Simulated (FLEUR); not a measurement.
# FeS2 (Marcasite): parallel and opposed starts, part 2 of 3

A self-consistent run ends on one state, which hangs on the start. Several orders of FeS2 (Marcasite) are started in FLEUR and their energies compared.

FLEUR MaX-R8.1; PBE with U = 4.5 eV on Fe d; all-electron FLAPW, Dirac cores, scalar-relativistic bands.

So far. Step 2 (Start 1: ferro ++): After 41 cycles the largest moment stands at 2.17 μB.

The database entry behind the starting cell differs from later determinations by our own check (an axis about 0.6 % short against later determinations), so it need not match the best structure at ambient conditions.

### 3. Order 2, typed as antiferro +-

Reversing part of the moments tests the sign of the couplings between them.

The input, inp.xml:

```
<?xml version="1.0" encoding="UTF-8" standalone="no"?>
<fleurInput fleurInputVersion="0.39">
   <comment>
      FeS2
   </comment>
   <calculationSetup>
      <cutoffs Kmax="4.4" Gmax="13.2" GmaxXC="13.2" numbands="0"/>
      <scfLoop itmax="120" minDistance="0.0001" maxIterBroyd="15" imix="Anderson" alpha="0.05" precondParam="0.0" spinf="2.0" sdNocoIR="T"/>
      <coreElectrons ctail="T" frcor="F" kcrel="0" coretail_lmax="0"/>
      <xcFunctional name="pbe" relativisticCorrections="F"/>
      <magnetism jspins="2"/>
      <soc l_soc="F" theta="0.0" phi="0.0" spav="F"/>
      <expertModes spex="0" secvar="F"/>
      <geometryOptimization l_f="F" forcealpha="1.0" forcemix="BFGS" epsdisp="0.00001" epsforce="0.00001"/>
      <ldaU l_linMix="F" mixParam="0.05" spinf="1.0"/>
   </calculationSetup>
   <cell>
      <bzIntegration valenceElectrons="56.0" mode="hist" fermiSmearingEnergy="0.00183747">
         <kPointListSelection listName="default-1"/>
         <xi:include xmlns:xi="http://www.w3.org/2001/XInclude" href="kpts.xml"> </xi:include>
      </bzIntegration>
      <xi:include xmlns:xi="http://www.w3.org/2001/XInclude" href="sym.xml"> </xi:include>
      <bulkLattice scale="1.0">
         <bravaisMatrix>
            <row-1>    8.3903839932240007     0.0000000000000000     0.0000000000000000</row-1>
            <row-2>    0.0000000000000000    10.1856238115939988     0.0000000000000000</row-2>
            <row-3>    0.0000000000000000     0.0000000000000000     6.3683770399019997</row-3>
         </bravaisMatrix>
      </bulkLattice>
   </cell>
   <atomSpecies>
      <species name="Iron (Fe) 4.000" element="Fe" atomicNumber="26">
         <mtSphere radius="2.47" gridPoints="817" logIncrement="0.015"/>
         <atomicCutoffs lmax="10" lnonsphr="8"/>
         <electronConfig flipSpins="F">
            <coreConfig>(1s1/2) (2s1/2) (2p1/2) (2p3/2)</coreConfig>
            <valenceConfig>(3s1/2) (3p1/2) (3p3/2) (4s1/2) (3d3/2) (3d5/2)</valenceConfig>
            <stateOccupation state="(3d3/2)" spinUp="2.0" spinDown="0.4"/>
            <stateOccupation state="(3d5/2)" spinUp="3.0" spinDown="0.6"/>
         </electronConfig>
         <energyParameters s="4" p="4" d="3" f="4"/>
         <ldaU l="2" U="4.5" J="0.0" l_amf="F"/>
         <lo type="SCLO" l="0" n="3" eDeriv="0"/>
         <lo type="SCLO" l="1" n="3" eDeriv="0"/>
      </species>
      <species name="Iron (Fe) -4.000" element="Fe" atomicNumber="26">
         <mtSphere radius="2.47" gridPoints="817" logIncrement="0.015"/>
         <atomicCutoffs lmax="10" lnonsphr="8"/>
         <electronConfig flipSpins="F">
            <coreConfig>(1s1/2) (2s1/2) (2p1/2) (2p3/2)</coreConfig>
            <valenceConfig>(3s1/2) (3p1/2) (3p3/2) (4s1/2) (3d3/2) (3d5/2)</valenceConfig>
            <stateOccupation state="(3d3/2)" spinUp="0.4" spinDown="2.0"/>
            <stateOccupation state="(3d5/2)" spinUp="0.6" spinDown="3.0"/>
         </electronConfig>
         <energyParameters s="4" p="4" d="3" f="4"/>
         <ldaU l="2" U="4.5" J="0.0" l_amf="F"/>
         <lo type="SCLO" l="0" n="3" eDeriv="0"/>
         <lo type="SCLO" l="1" n="3" eDeriv="0"/>
      </species>
      <species name="Sulfur (S)" element="S" atomicNumber="16">
         <mtSphere radius="1.61" gridPoints="533" logIncrement="0.021"/>
         <atomicCutoffs lmax="6" lnonsphr="4"/>
         <electronConfig flipSpins="F">
            <coreConfig>(1s1/2) (2s1/2) (2p1/2) (2p3/2)</coreConfig>
            <valenceConfig>(3s1/2) (3p1/2) (3p3/2)</valenceConfig>
            <stateOccupation state="(3p1/2)" spinUp="0.666667" spinDown="0.666667"/>
            <stateOccupation state="(3p3/2)" spinUp="1.333333" spinDown="1.333333"/>
         </electronConfig>
         <energyParameters s="3" p="3" d="3" f="4"/>
      </species>
   </atomSpecies>
   <atomGroups>
      <atomGroup species="Iron (Fe) 4.000">
         <relPos label="                   1">.0000000000 .0000000000 .0000000000</relPos>
         <force calculate="T" relaxXYZ="TTT"/>
      </atomGroup>
      <atomGroup species="Iron (Fe) -4.000">
         <relPos label="                   2">1.000/2.000 1.000/2.000 1.000/2.000</relPos>
         <force calculate="T" relaxXYZ="TTT"/>
      </atomGroup>
      <atomGroup species="Sulfur (S)">
         <relPos label="                   3">.2030000000 3.000/8.000 .0000000000</relPos>
         <relPos label="                   5">-.2030000000 -3.000/8.000 .0000000000</relPos>
         <force calculate="T" relaxXYZ="TTT"/>
      </atomGroup>
      <atomGroup species="Sulfur (S)">
         <relPos label="                   4">.2970000000 -1.000/8.000 1.000/2.000</relPos>
         <relPos label="                   6">-.2970000000 1.000/8.000 1.000/2.000</relPos>
         <force calculate="T" relaxXYZ="TTT"/>
      </atomGroup>
   </atomGroups>
   <output dos="F" band="F" slice="F">
      <bandDOS minEnergy="-.5*Htr" maxEnergy="0.5*Htr" sigma="0.015" storeEVData="T"/>
      <plotting iplot="0" polar="F">
         <plot TwoD="T" vec1="  1.0  0.0  0.0" vec2="  0.0  1.0  0.0" vec3="  0.0  0.0  1.0" zero="  0.0  0.0  0.0" file="plot"/>
      </plotting>
      <moessbauerParams electricFieldGradient="F" isomerShift="F" coreHyperfine="F" valenceHyperfine="F"/>
   </output>
</fleurInput>
```

The input, crystal.txt:

```
FeS2
&input film=F cartesian=F /
4.44000000000  0.00000000000  0.00000000000
0.00000000000  5.39000000000  0.00000000000
0.00000000000  0.00000000000  3.37000000000
1.8897261246
1.0 1.0 1.0

6
26 0.00000000000  0.00000000000  0.00000000000 : 4.000
26 0.50000000000  0.50000000000  0.50000000000 : -4.000
16 0.20300000000  0.37500000000  0.00000000000
16 0.29700000000  0.87500000000  0.50000000000
16 0.79700000000  0.62500000000  0.00000000000
16 0.70300000000  0.12500000000  0.50000000000

&kpt div1=6 div2=4 div3=8 gamma=T /
```

Command:

```console
$ OMP_NUM_THREADS=1 inpgen -f crystal.txt > inpgen.log  # inp.xml is then edited as shown
$ OMP_NUM_THREADS=1 mpirun -n 4 fleur_MPI > fleur.log
```

What it wrote:

```text
[banner, memory and clock lines left out]
Welcome to FLEUR        (www.flapw.de)
      MaX-Release 8.1          (www.max-centre.eu)

 ========== k-point set info ==========
 Selected k-point list: default-1
 k-point list type: mesh
 0 x 0 x 0
 Number of k points: 72

 ------------Calculation Setup---------------------------
 Number of PE/node        :            4
 Number of OMP-threads    :            1
 k-points in parallel     :            4
 pe's per k-point         :            1
 No of k-point loops      :           18
 Eigenvalue solver        :       lapack
 Number of basis functions:          830
 Approximate size of matrices (H+S) per k-point:         0.010 GB
 no density matrix found ... skipping LDA+U
 Reset of history
 Iteration:     1   Distance:      30.72264142 me/bohr^3
 Iteration:     2   Distance:      18.49318237 me/bohr^3
 Iteration:     3   Distance:      16.86779479 me/bohr^3
 Iteration:     4   Distance:      12.22883855 me/bohr^3
 Iteration:     5   Distance:       3.08950282 me/bohr^3
 Iteration:     6   Distance:       3.04365410 me/bohr^3
 Iteration:     7   Distance:       2.31507576 me/bohr^3
 Iteration:     8   Distance:       2.13794732 me/bohr^3
 Iteration:     9   Distance:       1.16648349 me/bohr^3
 Iteration:    10   Distance:       1.01966635 me/bohr^3
[... 56 iterations left out ...]
 Iteration:    67   Distance:       0.00047036 me/bohr^3
 Iteration:    68   Distance:       0.00042406 me/bohr^3
 Iteration:    69   Distance:       0.00023096 me/bohr^3
 Iteration:    70   Distance:       0.00022502 me/bohr^3
 Iteration:    71   Distance:       0.00024504 me/bohr^3
 Iteration:    72   Distance:       0.00013530 me/bohr^3
 Iteration:    73   Distance:       0.00012645 me/bohr^3
 Iteration:    74   Distance:       0.00010819 me/bohr^3
 Iteration:    75   Distance:       0.00010114 me/bohr^3
 Iteration:    76   Distance:       0.00009276 me/bohr^3

 ********************************************************************
 Run finished successfully
 Stop message:
   all done
 ********************************************************************

--- out.xml (last complete iteration) ---
<iteration numberForCurrentRun="   76" overallNumber="   76">
         [... left out ...]
         <bandgap value="0.0008885162" units="eV"/>
         <sumValenceSingleParticleEnergies value="-23.6563176359" units="Htr"/>
         <FermiEnergy value="0.3930190349" units="Htr"/>
         <valenceDensity>
            <mtCharges spin="1">
               <mtCharge atomType="1" total="9.2075966" s="1.2474379" p="3.3690616" d="4.5282137" f="0.0477299"/>
               <mtCharge atomType="2" total="6.6223222" s="1.2291302" p="3.3514679" d="1.9775020" f="0.0481655"/>
               <mtCharge atomType="3" total="1.2565691" s="0.4797843" p="0.7518874" d="0.0236640" f="0.0010863"/>
               <mtCharge atomType="4" total="1.2564440" s="0.4862922" p="0.7435003" d="0.0251685" f="0.0013055"/>
            </mtCharges>
            <mtCharges spin="2">
               <mtCharge atomType="1" total="6.6226650" s="1.2291256" p="3.3514609" d="1.9778571" f="0.0481649"/>
               <mtCharge atomType="2" total="9.2078624" s="1.2474462" p="3.3690816" d="4.5284495" f="0.0477314"/>
               <mtCharge atomType="3" total="1.2564572" s="0.4862951" p="0.7435108" d="0.0251683" f="0.0013055"/>
               <mtCharge atomType="4" total="1.2565843" s="0.4797873" p="0.7519008" d="0.0236626" f="0.0010863"/>
            </mtCharges>
            <spinDependentCharge spin="1" total="27.9996523" interstitial="7.1437072" mtSpheres="20.8559450"/>
            <spinDependentCharge spin="2" total="28.0003477" interstitial="7.1437372" mtSpheres="20.8566105"/>
            <totalCharge value="56.0000000000"/>
         </valenceDensity>
         [... left out ...]
         <magneticMomentsInMTSpheres units="muBohr">
            <globalMagMoment atomType="1" vec="0.00000   0.00000   2.58493"/>
            <localMagMoment atomType="1" vec="0.00000   0.00000   2.58493"/>
            <globalMagMoment atomType="2" vec="0.00000   0.00000  -2.58554"/>
            <localMagMoment atomType="2" vec="0.00000   0.00000  -2.58554"/>
            <globalMagMoment atomType="3" vec="0.00000   0.00000   0.00011"/>
            <localMagMoment atomType="3" vec="0.00000   0.00000   0.00011"/>
            <globalMagMoment atomType="4" vec="0.00000   0.00000  -0.00014"/>
            <localMagMoment atomType="4" vec="0.00000   0.00000  -0.00014"/>
         </magneticMomentsInMTSpheres>
         [... left out ...]
         <totalEnergy value="    -4142.1779164108" units="Htr">
            <sumOfEigenvalues value="    -2352.3858640207">
               <coreElectrons value="-2328.7295463848"/>
               <valenceElectrons value="-23.6563176359"/>
            </sumOfEigenvalues>
            <densityCoulombPotentialIntegral value="-6258.8249116558"/>
            <densityEffectivePotentialIntegral value="-6537.1945997242"/>
            <chargeDenXCDenIntegral value="-214.8596154753"/>
            <FockExchangeEnergyValence value="0.0000000000"/>
            <FockExchangeEnergyCore value="0.0000000000"/>
         [... left out ...]
            <dftUCorrection value="-0.8524395792"/>
            <tkbTimesEntropy value="0.0007557251"/>
            <freeEnergy value="-4142.1786721359"/>
            <extrapolationTo0K value="-4142.1782942734"/>
         </totalEnergy>
         [... left out ...]
         <ldaUDensityMatrixConvergence>
            <distance spin="1" distance="0.000010"/>
            <distance spin="2" distance="0.000014"/>
         </ldaUDensityMatrixConvergence>
         <densityConvergence units="me/bohr^3">
            <chargeDensity spin="1" distance="0.0000591570"/>
            <chargeDensity spin="2" distance="0.0000645933"/>
            <overallChargeDensity distance="0.0000927645"/>
            <spinDensity distance="0.0000820878"/>
         </densityConvergence>
      </iteration>
```

Elapsed: 15 min, on 4 MPI ranks of Arm Neoverse V1, shared host; peak memory 0.52 GiB.

Spin moment in the muffin-tin sphere by atom:

```
atom  spin moment in the muffin-tin sphere (μB)
 Fe1                                       2.58
 Fe2                                      -2.59
  S3                                       0.00
  S4                                       0.00
  S5                                       0.00
  S6                                       0.00
```

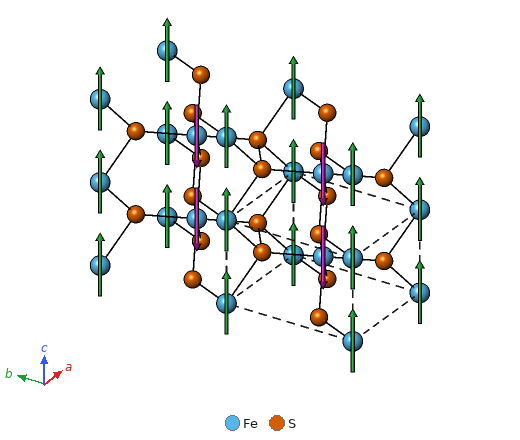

Spin moment in the muffin-tin sphere as arrows, the longest 2.59 μB. Up and down stand for the sign. Arrows give size and sign along the axis of quantisation, drawn up and down the page. The two directions have two colours. 1×2×2 cells are drawn. Some periodic images of atoms are drawn too.

This step gave:

| Property | Result |
| --- | --- |
| free energy | -112714.4237 eV |
| program's band gap on this mesh (in a metal only a level spacing) | 8.89e-4 eV |
| magnetization | 0 μB |
| final state | antiferromagnetic |

It lies 65.7 meV a seeded atom over the first start, and its largest moment is 2.59 μB against 2.17 μB.

### 4. Run 3 (antiferro q=(0,1/2,1/2) +-+-)

Another pattern of signs weighs the neighbour shells otherwise.

The cell is doubled to 12 atoms to hold this order. The mesh is halved along the doubled vector, so that both cells sample the same points. The k list default-1 (kpts.xml, not shown) is a Γ-centred 6×2×8 mesh.

inp.xml: that of step 3 with these lines changed.

```diff
@@ -17,3 +17,3 @@
    <cell>
-      <bzIntegration valenceElectrons="56.0" mode="hist" fermiSmearingEnergy="0.00183747">
+      <bzIntegration valenceElectrons="112.0" mode="hist" fermiSmearingEnergy="0.00183747">
          <kPointListSelection listName="default-1"/>
@@ -25,4 +25,4 @@
             <row-1>    8.3903839932240007     0.0000000000000000     0.0000000000000000</row-1>
-            <row-2>    0.0000000000000000    10.1856238115939988     0.0000000000000000</row-2>
-            <row-3>    0.0000000000000000     0.0000000000000000     6.3683770399019997</row-3>
+            <row-2>    0.0000000000000000    20.3712476231879975     0.0000000000000000</row-2>
+            <row-3>    0.0000000000000000    10.1856238115939988     6.3683770399019997</row-3>
          </bravaisMatrix>
@@ -74,2 +74,3 @@
          <relPos label="                   1">.0000000000 .0000000000 .0000000000</relPos>
+         <relPos label="                   3">1.000/2.000 .0000000000 1.000/2.000</relPos>
          <force calculate="T" relaxXYZ="TTT"/>
@@ -77,3 +78,4 @@
       <atomGroup species="Iron (Fe) -4.000">
-         <relPos label="                   2">1.000/2.000 1.000/2.000 1.000/2.000</relPos>
+         <relPos label="                   2">.0000000000 1.000/2.000 .0000000000</relPos>
+         <relPos label="                   4">1.000/2.000 1.000/2.000 1.000/2.000</relPos>
          <force calculate="T" relaxXYZ="TTT"/>
@@ -81,4 +83,6 @@
       <atomGroup species="Sulfur (S)">
-         <relPos label="                   3">.2030000000 3.000/8.000 .0000000000</relPos>
-         <relPos label="                   5">-.2030000000 -3.000/8.000 .0000000000</relPos>
+         <relPos label="                   5">.2030000000 3.000/16.000 .0000000000</relPos>
+         <relPos label="                   7">.2970000000 3.000/16.000 1.000/2.000</relPos>
+         <relPos label="                  10">-.2030000000 -3.000/16.000 .0000000000</relPos>
+         <relPos label="                  11">-.2970000000 -3.000/16.000 1.000/2.000</relPos>
          <force calculate="T" relaxXYZ="TTT"/>
@@ -86,4 +90,6 @@
       <atomGroup species="Sulfur (S)">
-         <relPos label="                   4">.2970000000 -1.000/8.000 1.000/2.000</relPos>
-         <relPos label="                   6">-.2970000000 1.000/8.000 1.000/2.000</relPos>
+         <relPos label="                   6">.2030000000 -5.000/16.000 .0000000000</relPos>
+         <relPos label="                   8">.2970000000 -5.000/16.000 1.000/2.000</relPos>
+         <relPos label="                   9">-.2030000000 5.000/16.000 .0000000000</relPos>
+         <relPos label="                  12">-.2970000000 5.000/16.000 1.000/2.000</relPos>
          <force calculate="T" relaxXYZ="TTT"/>
```

The input, crystal.txt:

```
FeS2
&input film=F cartesian=F /
4.44000000000  0.00000000000  0.00000000000
0.00000000000  10.78000000000  0.00000000000
0.00000000000  5.39000000000  3.37000000000
1.8897261246
1.0 1.0 1.0

12
26 0.00000000000  0.00000000000  0.00000000000 : 4.000
26 0.00000000000  0.50000000000  0.00000000000 : -4.000
26 0.50000000000  0.00000000000  0.50000000000 : 4.000
26 0.50000000000  0.50000000000  0.50000000000 : -4.000
16 0.20300000000  0.18750000000  0.00000000000
16 0.20300000000  0.68750000000  0.00000000000
16 0.29700000000  0.18750000000  0.50000000000
16 0.29700000000  0.68750000000  0.50000000000
16 0.79700000000  0.31250000000  0.00000000000
16 0.79700000000  0.81250000000  0.00000000000
16 0.70300000000  0.81250000000  0.50000000000
16 0.70300000000  0.31250000000  0.50000000000

&kpt div1=6 div2=2 div3=8 gamma=T /
```

What it wrote:

```text
[banner, memory and clock lines left out]
Welcome to FLEUR        (www.flapw.de)
      MaX-Release 8.1          (www.max-centre.eu)

 ========== k-point set info ==========
 Selected k-point list: default-1
 k-point list type: mesh
 6 x 2 x 8
 Number of k points: 40

 [... set-up left out ...]
 no density matrix found ... skipping LDA+U
 Reset of history
 Iteration:     1   Distance:      33.33888382 me/bohr^3
 Iteration:     2   Distance:      22.96023693 me/bohr^3
 Iteration:     3   Distance:      20.79400913 me/bohr^3
 Iteration:     4   Distance:      15.02363992 me/bohr^3
[...]
[... left out ...]
            <freeEnergy value="-8284.3501953559"/>
            <extrapolationTo0K value="-8284.3497536972"/>
         </totalEnergy>
         [... left out ...]
         <ldaUDensityMatrixConvergence>
            <distance spin="1" distance="0.000569"/>
            <distance spin="2" distance="0.000531"/>
         </ldaUDensityMatrixConvergence>
         <densityConvergence units="me/bohr^3">
            <chargeDensity spin="1" distance="0.0022787810"/>
            <chargeDensity spin="2" distance="0.0021972013"/>
            <overallChargeDensity distance="0.0023509195"/>
            <spinDensity distance="0.0038097573"/>
         </densityConvergence>
      </iteration>
```

The job ended after 49 min (4 MPI ranks; peak memory 0.98 GiB).

The run was cut off at its time limit.

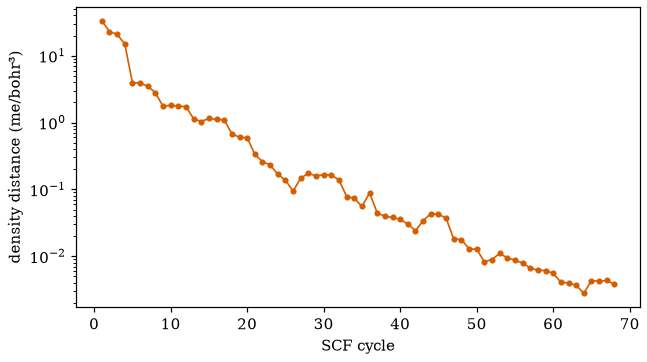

Distance of input and output densities by cycle.

After 68 cycles the density distance stands at 0.0038 me/bohr³, above the threshold of 0.0001.

[end of part 2 of 3]

[Logs and program files are shortened in this print: banners, set-up blocks, solver, clock and traceback lines can be left out without a mark of their own.]

[Logs are printed without paths, hosts, clocks, repeated set-up lines and the standing remarks that a program may print on its own settings, such as how far it seeks lower states.]

[Hosts, paths, dates, database ids (printed as entryN), source tags and the programs' standing remarks are cut or masked in the printed files.]

[Where a cell is said to come from a database of computed structures, the database is the Materials Project.]
